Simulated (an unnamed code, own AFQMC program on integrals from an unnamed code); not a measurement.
**Ge2NH (singlet): quantum Monte Carlo beside coupled cluster, cc-pVDZ**

Aim: compute Ge2NH (singlet) with auxiliary-field quantum Monte Carlo on the same integrals as coupled cluster, and set the energies side by side.

Program: unnamed code, Gaussian basis, and an in-house AFQMC program on its integrals; all values are calculated. Level of theory: cc-pVDZ, frozen cores. These are calculated values, not measurements.

The runs, in order: PBE (unrestricted); r2SCAN (unrestricted); PBE0 (unrestricted); B3LYP (unrestricted); wB97M-V (unrestricted); B2PLYP (unrestricted); CCSD(T) on RHF; CCSDT(Q) on RHF; CCSD(T) on RHF; Phaseless AFQMC, CISD trial on RHF; Phaseless AFQMC, single-determinant trial on RHF; Free-projection AFQMC, CISD trial on RHF; UHF; CCSD(T) on UHF; CCSDT(Q) on UHF; Phaseless AFQMC, CISD trial on UHF; Phaseless AFQMC, single-determinant trial on UHF; Free-projection AFQMC, CISD trial on UHF.

## 1. What is computed

The geometry is a PBE0/def2-TZVP stationary point (not a proven minimum). No spin-orbit coupling is included. The filled d shell of Ge may be among the frozen orbitals whatever the setting's name suggests; the logs give the count.

4 atoms, charge 0, spin multiplicity 1.

Atoms are counted from 1 here; the program's logs count them from 0.

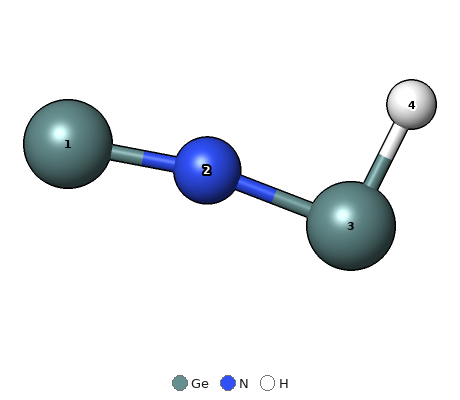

The structure; germanium teal, nitrogen blue, hydrogen white; atoms are numbered from 1 in the order of the file.

## 2. PBE (unrestricted)

in.yaml

```yaml
crystal:
  periodic: [false, false, false]
  atoms:
    - {symbol: Ge, position_ang: [0.000037, -0.400092, 2.236409]}
    - {symbol: N, position_ang: [-0.000257, -0.268272, 0.566288]}
    - {symbol: Ge, position_ang: [0.000028, -0.454839, -1.244511]}
    - {symbol: H, position_ang: [0.000192, 1.123203, -1.558186]}
basis:
  gaussian: {orbitals: cc-pVDZ}
magnetization: {spin_polarized: true, initial_magnetization: 0}
hamiltonian: {xc: {name: PBE}}
output: {orbitals: {seedname: orbitals}}
```

Started as:

```console
dft run in.yaml --threads 1 --pin off --events-out ev --progress --plain --max-ram 1843MiB
```

Output:

```text
Functional definition: PBE
  name "PBE"
  cite "Perdew, Burke & Ernzerhof, Phys. Rev. Lett. 77, 3865 (1996) doi:10.1103/PhysRevLett.77.3865"
  parent pbe
  parameter kappa = 0.804
  parameter beta = 0.06672455060314922
  exchange = pbe_x(kappa = kappa, mu = beta*pi^2/3)
  correlation = pbe_c(beta = beta)
837 factors; integrals over basis functions are off by at most 9.6e-4 eV
mean field evaluation 1: about -114506.6931 eV, gradient 5.7e1 eV
mean field evaluation 2: about -114390.1744 eV, gradient 1.2e2 eV
mean field evaluation 4: about -114518.0304 eV, gradient 2.0e1 eV
mean field evaluation 8: about -114521.4757 eV, gradient 2.1e-1 eV
mean field evaluation 16: about -114521.4738 eV, gradient 1.8e-5 eV
mean field -114521.47377513 eV, -4208.5865357929 hartree, gradient 1.8e-5 eV, S^2 0.000000; 2 other end points of the search recorded, 0 dependent functions left out
reference -114521.47380506 eV, -4208.5865368929 hartree; 36, 36 occupied and 37, 37 virtual orbitals, 837 factors
Total energy: -114521.47380506 eV, -4208.5865368929 hartree
```

Wall time 4.3 s (1 thread of Arm Neoverse V1, shared host).

From the report: ⟨S²⟩ of the determinant 0.000 (pure singlet: 0.00).

## 3. r2SCAN (unrestricted)

in.yaml: that of step 2 with these lines changed.

```diff
@@ -10,3 +10,2 @@
 magnetization: {spin_polarized: true, initial_magnetization: 0}
-hamiltonian: {xc: {name: PBE}}
-output: {orbitals: {seedname: orbitals}}
+hamiltonian: {xc: {name: r2SCAN}}
```

Launched as before.

Output:

```text
Functional definition: r2SCAN
  name "r2SCAN"
  cite "Furness, Kaplan, Ning, Perdew & Sun, J. Phys. Chem. Lett. 11, 8208 (2020) doi:10.1021/acs.jpclett.0c02405"
  cite "Furness, Kaplan, Ning, Perdew & Sun, J. Phys. Chem. Lett. 11, 9248 (2020) doi:10.1021/acs.jpclett.0c03077"
  parent r2scan
  parameter k0 = 0.174
  parameter k1 = 0.065
  parameter a1 = 4.9479
  exchange = r2scan_x(k0 = k0, k1 = k1, a1 = a1)
  correlation = r2scan_c
837 factors; integrals over basis functions are off by at most 9.6e-4 eV
mean field evaluation 1: about -114526.4163 eV, gradient 5.1e1 eV
mean field evaluation 2: about -114427.5207 eV, gradient 1.1e2 eV
mean field evaluation 4: about -114536.5431 eV, gradient 1.6e1 eV
mean field evaluation 8: about -114538.6074 eV, gradient 3.3e-1 eV
mean field evaluation 16: about -114538.6081 eV, gradient 1.8e-5 eV
mean field -114538.60805779 eV, -4209.2162090670 hartree, gradient 1.8e-5 eV, S^2 0.000000; 2 other end points of the search recorded, 0 dependent functions left out
reference -114538.60806847 eV, -4209.2162094594 hartree; 36, 36 occupied and 37, 37 virtual orbitals, 837 factors
Total energy: -114538.60806847 eV, -4209.2162094594 hartree
```

Wall time 10 s (1 thread of Arm Neoverse V1, shared host).

From the report: ⟨S²⟩ of the determinant 0.000 (pure singlet: 0.00).

## 4. PBE0 (unrestricted)

in.yaml: that of step 3 with these lines changed.

```diff
@@ -10,2 +10,3 @@
 magnetization: {spin_polarized: true, initial_magnetization: 0}
-hamiltonian: {xc: {name: r2SCAN}}
+hamiltonian: {xc: {name: PBE0}}
+output: {orbitals: {seedname: orbitals}}
```

The command is unchanged.

Output:

```text
Functional definition: PBE0
  name "PBE0"
  cite "Adamo & Barone, J. Chem. Phys. 110, 6158 (1999) doi:10.1063/1.478522"
  cite "Perdew, Burke & Ernzerhof, Phys. Rev. Lett. 77, 3865 (1996) doi:10.1103/PhysRevLett.77.3865"
  parent pbe
  parameter a = 0.25
  parameter kappa = 0.804
  parameter beta = 0.06672455060314922
  exchange = (1 - a)*pbe_x(kappa = kappa, mu = beta*pi^2/3) + a*exact_x
  correlation = pbe_c(beta = beta)
837 factors; integrals over basis functions are off by at most 9.6e-4 eV
mean field evaluation 1: about -114513.6593 eV, gradient 4.7e1 eV
mean field evaluation 2: about -114439.2126 eV, gradient 1.0e2 eV
mean field evaluation 4: about -114523.6934 eV, gradient 6.8e0 eV
mean field evaluation 8: about -114524.0350 eV, gradient 2.1e-1 eV
mean field evaluation 16: about -114524.0353 eV, gradient 5.4e-5 eV
mean field -114524.03534920 eV, -4208.6806719039 hartree, gradient 5.3e-5 eV, S^2 0.000000; 1 other end points of the search recorded, 0 dependent functions left out
reference -114524.03537173 eV, -4208.6806727319 hartree; 36, 36 occupied and 37, 37 virtual orbitals, 837 factors
Total energy: -114524.03537173 eV, -4208.6806727319 hartree
```

It took 5.5 s on 1 thread of Arm Neoverse V1, shared host.

From the report: ⟨S²⟩ of the determinant 0.000 (pure singlet: 0.00).

## 5. B3LYP (unrestricted)

in.yaml: that of step 4 with these lines changed.

```diff
@@ -10,3 +10,2 @@
 magnetization: {spin_polarized: true, initial_magnetization: 0}
-hamiltonian: {xc: {name: PBE0}}
-output: {orbitals: {seedname: orbitals}}
+hamiltonian: {xc: {name: B3LYP}}
```

Launched as before.

Output, cut to the lines that bear on the results:

```text
Functional definition: B3LYP
  name "B3LYP"
  cite "Stephens, Devlin, Chabalowski & Frisch, J. Phys. Chem. 98, 11623 (1994) doi:10.1021/j100096a001"
  cite "Becke, Phys. Rev. A 38, 3098 (1988) doi:10.1103/PhysRevA.38.3098"
  cite "Lee, Yang & Parr, Phys. Rev. B 37, 785 (1988) doi:10.1103/PhysRevB.37.785"
  cite "Vosko, Wilk & Nusair, Can. J. Phys. 58, 1200 (1980) doi:10.1139/p80-159"
[...]
837 factors; integrals over basis functions are off by at most 9.6e-4 eV
[...]
mean field -114542.73333646 eV, -4209.3678102616 hartree, gradient 1.3e-5 eV, S^2 0.000000; 1 other end points of the search recorded, 0 dependent functions left out
reference -114542.73354586 eV, -4209.3678179569 hartree; 36, 36 occupied and 37, 37 virtual orbitals, 837 factors
Total energy: -114542.73354586 eV, -4209.3678179569 hartree
```

Wall time 5.5 s (1 thread of Arm Neoverse V1, shared host).

From the report: ⟨S²⟩ of the determinant 0.000 (pure singlet: 0.00).

## 6. wB97M-V (unrestricted)

in.yaml: that of step 5 with these lines changed.

```diff
@@ -10,2 +10,3 @@
 magnetization: {spin_polarized: true, initial_magnetization: 0}
-hamiltonian: {xc: {name: B3LYP}}
+hamiltonian: {xc: {name: wB97M-V}}
+output: {orbitals: {seedname: orbitals}}
```

Launched as before.

Output, cut to the lines that bear on the results:

```text
Functional definition: wB97M-V
  name "wB97M-V"
  cite "Mardirossian & Head-Gordon, J. Chem. Phys. 144, 214110 (2016) doi:10.1063/1.4952647"
  cite "Becke, J. Chem. Phys. 107, 8554 (1997) doi:10.1063/1.475007"
  cite "Vydrov & Van Voorhis, J. Chem. Phys. 133, 244103 (2010) doi:10.1063/1.3521275"
  # Of w^i u^j: cxij and so on, Table III.
[...]
  gx(w, u) = 1 - cx + cx01*u + cx10*w
  gss(w, u) = css00 + css04*u^4 + css10*w + css20*w^2 + css43*w^4*u^3
  gos(w, u) = cos00 + cos10*w + (cos20 + cos21*u)*w^2 + (cos60 + cos61*u)*w^6
[...]
      + integral(e_c_pw_mod_opposite_spin*gos(b97_w_opposite, b97_u_opposite)) + vv10(b, c)
837 factors; integrals over basis functions are off by at most 9.6e-4 eV
207 factors; integrals over basis functions are off by at most 4.6e-6 eV
[...]
mean field -114533.56155041 eV, -4209.0307533411 hartree, gradient 6.3e-6 eV, S^2 0.000000; 1 other end points of the search recorded, 0 dependent functions left out
reference -114533.56158643 eV, -4209.0307546650 hartree; 36, 36 occupied and 37, 37 virtual orbitals, 837 factors
Total energy: -114533.56158643 eV, -4209.0307546650 hartree
```

Run time: 20 s. Hardware: 1 thread of Arm Neoverse V1, shared host; peak memory 0.37 GiB.

From the report: ⟨S²⟩ of the determinant 0.000 (pure singlet: 0.00).

## 7. B2PLYP (unrestricted)

in.yaml: that of step 6 with these lines changed.

```diff
@@ -10,3 +10,3 @@
 magnetization: {spin_polarized: true, initial_magnetization: 0}
-hamiltonian: {xc: {name: wB97M-V}}
-output: {orbitals: {seedname: orbitals}}
+hamiltonian: {xc: {name: B2PLYP}}
+correlation: {electrons: outside_noble_gas}
```

Launched as before.

Output, cut to the lines that bear on the results:

```text
Functional definition: B2PLYP
  name "B2PLYP"
  cite "Grimme, J. Chem. Phys. 124, 034108 (2006) doi:10.1063/1.2148954"
  cite "Becke, Phys. Rev. A 38, 3098 (1988) doi:10.1103/PhysRevA.38.3098"
  cite "Lee, Yang & Parr, Phys. Rev. B 37, 785 (1988) doi:10.1103/PhysRevB.37.785"
[...]
837 factors; integrals over basis functions are off by at most 9.6e-4 eV
[...]
mean field -114513.10094858 eV, -4208.2788400926 hartree, gradient 5.0e-6 eV, S^2 0.000000; 4 other end points of the search recorded, 0 dependent functions left out
29 core orbitals not correlated: weight in the atoms' cores, before any rotation towards them, 0.996 or more for the frozen orbitals, at most 0.006 for the correlated occupied ones
reference -114513.10108185 eV, -4208.2788449902 hartree; 7, 7 occupied and 37, 37 virtual orbitals, 837 factors
second order -11.69535185 eV of doubles, -0.00000000 eV of singles
Total energy: -114516.25882685 eV, -4208.3948899786 hartree
```

Run time: 12 s. Hardware: 1 thread of Arm Neoverse V1, shared host; peak memory 0.29 GiB.

From the report: ⟨S²⟩ of the determinant 0.000 (pure singlet: 0.00).

## 8. CCSD(T) on RHF

in.yaml: that of step 7 with these lines changed.

```diff
@@ -9,4 +9,3 @@
   gaussian: {orbitals: cc-pVDZ}
-magnetization: {spin_polarized: true, initial_magnetization: 0}
-hamiltonian: {xc: {name: B2PLYP}}
-correlation: {electrons: outside_noble_gas}
+magnetization: {spin_polarized: false}
+correlation: {method: ccsd_t, electrons: outside_noble_gas, hamiltonian_folder: ham}
```

Same command.

Output, cut to the lines that bear on the results:

```text
Functional definition: HF
  name "HF"
  cite "Fock, Z. Phys. 61, 126 (1930) doi:10.1007/BF01340294"
  parent pbe
[...]
837 factors; integrals over basis functions are off by at most 9.6e-4 eV
[...]
mean field -114442.04922816 eV, -4205.6677375277 hartree, gradient 1.8e-6 eV, S^2 0.000000; 2 other end points of the search recorded, 0 dependent functions left out; unrestricted orbitals would lower it
29 core orbitals not correlated: weight in the atoms' cores, before any rotation towards them, 0.996 or more for the frozen orbitals, at most 0.005 for the correlated occupied ones
reference -114442.04922816 eV, -4205.6677375277 hartree; 7, 7 occupied and 37, 37 virtual orbitals, 837 factors
second order -8.91700995 eV of doubles, -0.00000000 eV of singles
cycle   1  -8.79017741 eV  change    1.3e-1 eV  update   1.5e-1
[...]
cycle  12  -9.42014068 eV  change   -4.6e-6 eV  update   7.6e-6
perturbative correction -0.46913870 eV, -0.0172405294 hartree
Total energy: -114451.93850754 eV, -4206.0311618420 hartree
```

It took 4.1 s on 1 thread of Arm Neoverse V1, shared host.

From the report: correlation -9.8893 eV; T1 0.026; largest double amplitude 0.07.

This run also writes the integrals to the folder ham.

## 9. CCSDT(Q) on RHF

in.yaml: that of step 8 with these lines changed.

```diff
@@ -10,2 +10,2 @@
 magnetization: {spin_polarized: false}
-correlation: {method: ccsd_t, electrons: outside_noble_gas, hamiltonian_folder: ham}
+correlation: {method: ccsdt_q, electrons: outside_noble_gas}
```

Same command.

Output, cut to the lines that bear on the results:

```text
Functional definition: HF
  name "HF"
  cite "Fock, Z. Phys. 61, 126 (1930) doi:10.1007/BF01340294"
  parent pbe
[...]
1445 factors; integrals over basis functions are off by at most 1.9e-7 eV
[...]
mean field -114442.04959610 eV, -4205.6677510492 hartree, gradient 1.7e-6 eV, S^2 0.000000; 2 other end points of the search recorded, 0 dependent functions left out; unrestricted orbitals would lower it
29 core orbitals not correlated: weight in the atoms' cores, before any rotation towards them, 0.996 or more for the frozen orbitals, at most 0.005 for the correlated occupied ones
reference -114442.04959610 eV, -4205.6677510492 hartree; 7, 7 occupied and 37, 37 virtual orbitals, 1445 factors
second order -8.91702941 eV of doubles, -0.00000000 eV of singles
cycle   1  -8.79018520 eV  change    1.3e-1 eV  update   1.7e-1
[...]
cycle  17  -9.90530773 eV  change   -5.4e-7 eV  update   9.1e-7
perturbative correction -0.06124619 eV, -0.0022507559 hartree
Total energy: -114452.01615001 eV, -4206.0340151500 hartree
```

It took 39 s on 1 thread of Arm Neoverse V1, shared host; peak memory 0.44 GiB.

From the report: correlation -9.9666 eV; T1 0.027; largest double amplitude 0.08.

## 10. CCSD(T) on RHF

in.yaml: that of step 9 with these lines changed.

```diff
@@ -8,4 +8,4 @@
 basis:
-  gaussian: {orbitals: cc-pVDZ}
+  gaussian: {orbitals: def2-TZVPP}
 magnetization: {spin_polarized: false}
-correlation: {method: ccsdt_q, electrons: outside_noble_gas}
+correlation: {method: ccsd_t, electrons: outside_noble_gas}
```

Same command.

Output, cut to the lines that bear on the results:

```text
Functional definition: HF
  name "HF"
  cite "Fock, Z. Phys. 61, 126 (1930) doi:10.1007/BF01340294"
  parent pbe
[...]
921 factors; integrals over basis functions are off by at most 1.2e-3 eV
[...]
mean field -114444.42361802 eV, -4205.7549947457 hartree, gradient 1.7e-6 eV, S^2 0.000000; 3 other end points of the search recorded, 0 dependent functions left out; unrestricted orbitals would lower it
29 core orbitals not correlated: weight in the atoms' cores, before any rotation towards them, 0.996 or more for the frozen orbitals, at most 0.005 for the correlated occupied ones
reference -114444.42361802 eV, -4205.7549947457 hartree; 7, 7 occupied and 105, 105 virtual orbitals, 921 factors
second order -10.73368478 eV of doubles, -0.00000000 eV of singles
cycle   1  -10.46219826 eV  change    2.7e-1 eV  update   1.4e-1
[...]
cycle  13  -11.08331257 eV  change   -6.1e-6 eV  update   4.7e-6
perturbative correction -0.64931021 eV, -0.0238617100 hartree
Total energy: -114456.15624080 eV, -4206.1861606801 hartree
```

It took 18 s on 1 thread of Arm Neoverse V1, shared host; peak memory 0.54 GiB.

From the report: correlation -11.7326 eV; T1 0.023; largest double amplitude 0.05.

## 11. Phaseless AFQMC, CISD trial on RHF

It reads the integrals that the CCSD(T) run on this determinant wrote.

Started as:

```console
afqmc ham --method phaseless --trial cisd --walkers 60 --populations 1 --least-time 40 --time-step 0.005 --steps-per-block 50 --equilibration-blocks 28 --max-blocks 300 --target-error 0.00045 --factor-cut 1e-05 --seed 8672 --release-times 0.24,0.51,0.99,1.62,2.4 --release-step 0.03 --release-every 4 --taylor-order 6
```

Output:

```text
orbitals 44  electrons 7 7  factors 359 of 837
reference energy -4205.66773753 Eh
CCSD correlation -0.34618396 Eh in 13 cycles, weight of the determinant in the CISD state 0.8141
energy of the start -4206.013921 Eh
 block  time / (1/Eh)  mean weight  energy / Eh
     1     0.250  0.9977  -4206.004898
     2     0.500  0.9989  -4206.007297
     3     0.750  1.0010  -4206.016996
     4     1.000  1.0047  -4206.018498
     5     1.250  0.9987  -4206.012511
     6     1.500  1.0005  -4206.026986
     7     1.750  0.9993  -4206.028992
     8     2.000  0.9974  -4206.028514
     9     2.250  1.0011  -4206.060324
    10     2.500  1.0011  -4206.071775
    17     4.250  1.0010  -4206.094838
    25     6.250  0.9982  -4206.033158
    33     8.250  0.9978  -4206.041139
    41    10.250  1.0004  -4206.031688
    49    12.250  1.0010  -4206.022010
    57    14.250  1.0010  -4206.038973
    65    16.250  0.9991  -4206.034873
    73    18.250  0.9987  -4206.027597
    81    20.250  1.0026  -4206.028074
    89    22.250  1.0008  -4206.078370
    97    24.250  0.9972  -4206.030504
   105    26.250  0.9985  -4206.025180
   113    28.250  1.0006  -4206.027950
   121    30.250  0.9999  -4206.022691
   129    32.250  0.9976  -4206.032361
   137    34.250  1.0013  -4206.029242
   145    36.250  0.9995  -4206.033510
   153    38.250  1.0036  -4206.046029
   161    40.250  1.0007  -4206.019368
   169    42.250  1.0001  -4206.049970
   177    44.250  0.9997  -4206.015588
   185    46.250  0.9972  -4206.031051
   193    48.250  0.9986  -4206.033792
   201    50.250  1.0009  -4206.029996
   209    52.250  1.0024  -4206.022684
   217    54.250  0.9990  -4206.048209
   225    56.250  1.0008  -4206.027124
   233    58.250  0.9984  -4206.042801
   241    60.250  0.9975  -4206.043727
   249    62.250  0.9997  -4206.028941
   257    64.250  0.9985  -4206.042323
   265    66.250  1.0000  -4206.032430
   273    68.250  1.0001  -4206.042926
   281    70.250  0.9984  -4206.024893
   289    72.250  0.9963  -4206.014646
   297    74.250  0.9992  -4206.016479
   305    76.250  1.0006  -4206.050540
   313    78.250  1.0000  -4206.033145
   321    80.250  1.0001  -4206.029739
blocks merged  error / Eh  count
     1  0.000692  300
     2  0.000844  150
     4  0.001013  75
     8  0.001149  37
    16  0.001201  18
    32  0.000868  9
released: time / (1/Eh)  energy / Eh  error  mean overlap
  0.24  -4206.034377  0.001491  1.0007
  0.51  -4206.034146  0.001136  0.9971
  0.99  -4206.033889  0.001252  0.9880
  1.62  -4206.033566  0.001062  0.9708
  2.40  -4206.032155  0.001232  0.9679
energy -4206.033391 +/- 0.001201 Eh
```

Hardware: 1 thread of Arm Neoverse V1, shared host.

Energy -114451.9992 ± 0.0327 eV. Caveats: constraint bias not in the error; error above the target.

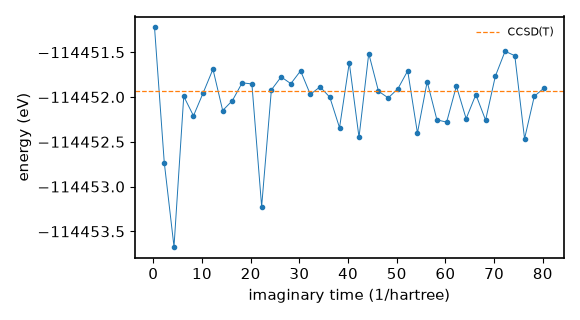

Block energies along the walk.

## 12. Phaseless AFQMC, single-determinant trial on RHF

It reads the integrals that the CCSD(T) run on this determinant wrote.

Started as:

```console
afqmc ham --method phaseless --trial hf --walkers 120 --populations 1 --least-time 40 --time-step 0.005 --steps-per-block 20 --equilibration-blocks 112 --max-blocks 600 --target-error 0.00135 --factor-cut 1e-05 --seed 1983 --taylor-order 6
```

Output:

```text
orbitals 44  electrons 7 7  factors 359 of 837
reference energy -4205.66773753 Eh
CCSD correlation -0.34618396 Eh in 13 cycles, weight of the determinant in the CISD state 0.8141
energy of the start -4205.667737 Eh
 block  time / (1/Eh)  mean weight  energy / Eh
     1     0.100  1.0015  -4205.745507
     2     0.200  1.0031  -4205.793804
     3     0.300  1.0025  -4205.831581
     4     0.400  1.0034  -4205.868808
     5     0.500  1.0034  -4205.876928
     6     0.600  0.9995  -4205.884184
     7     0.700  1.0019  -4205.892944
     8     0.800  1.0014  -4205.920115
     9     0.900  0.9995  -4205.925362
    10     1.000  1.0004  -4205.944501
    18     1.800  0.9992  -4205.970964
    35     3.500  1.0006  -4206.055713
    52     5.200  0.9997  -4206.004231
    69     6.900  1.0009  -4206.020467
    86     8.600  1.0007  -4206.010573
   103    10.300  0.9996  -4206.062845
   120    12.000  1.0000  -4206.017684
   137    13.700  1.0036  -4206.017472
   154    15.400  0.9998  -4206.036363
   171    17.100  1.0005  -4206.038403
   188    18.800  0.9993  -4206.053836
   205    20.500  0.9994  -4206.013354
   222    22.200  1.0006  -4206.071713
   239    23.900  0.9977  -4206.013818
   256    25.600  1.0002  -4206.053873
   273    27.300  0.9993  -4206.034893
   290    29.000  0.9978  -4206.026318
   307    30.700  0.9999  -4206.035400
   324    32.400  1.0004  -4205.996599
   341    34.100  0.9980  -4206.042485
   358    35.800  0.9984  -4206.029980
   375    37.500  0.9995  -4206.065703
   392    39.200  1.0017  -4206.076257
   409    40.900  0.9997  -4206.052305
   426    42.600  0.9976  -4206.124681
   443    44.300  1.0035  -4206.064917
   460    46.000  0.9986  -4206.058444
   477    47.700  0.9981  -4206.042246
   494    49.400  0.9989  -4206.014662
   511    51.100  1.0003  -4206.016145
   528    52.800  0.9966  -4206.020525
   545    54.500  0.9981  -4206.038511
   562    56.200  1.0009  -4205.994479
   579    57.900  0.9998  -4206.017233
   596    59.600  0.9984  -4206.043354
   613    61.300  1.0004  -4206.049791
   630    63.000  1.0013  -4206.091794
   647    64.700  0.9980  -4206.077129
   664    66.400  1.0033  -4206.028656
   681    68.100  1.0001  -4206.051765
   698    69.800  1.0015  -4206.050333
blocks merged  error / Eh  count
     1  0.001343  600
     2  0.001778  300
     4  0.002337  150
     8  0.002857  75
    16  0.002898  37
    32  0.003367  18
    64  0.003631  9
energy -4206.042544 +/- 0.003367 Eh
```

Hardware: 1 thread of Arm Neoverse V1, shared host.

Energy -114452.2482 ± 0.0916 eV. Caveats: constraint bias not in the error; error above the target.

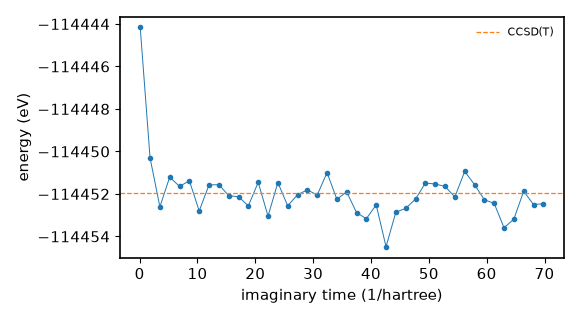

Block energies along the walk.

(Part 1 of 2 ends here.)
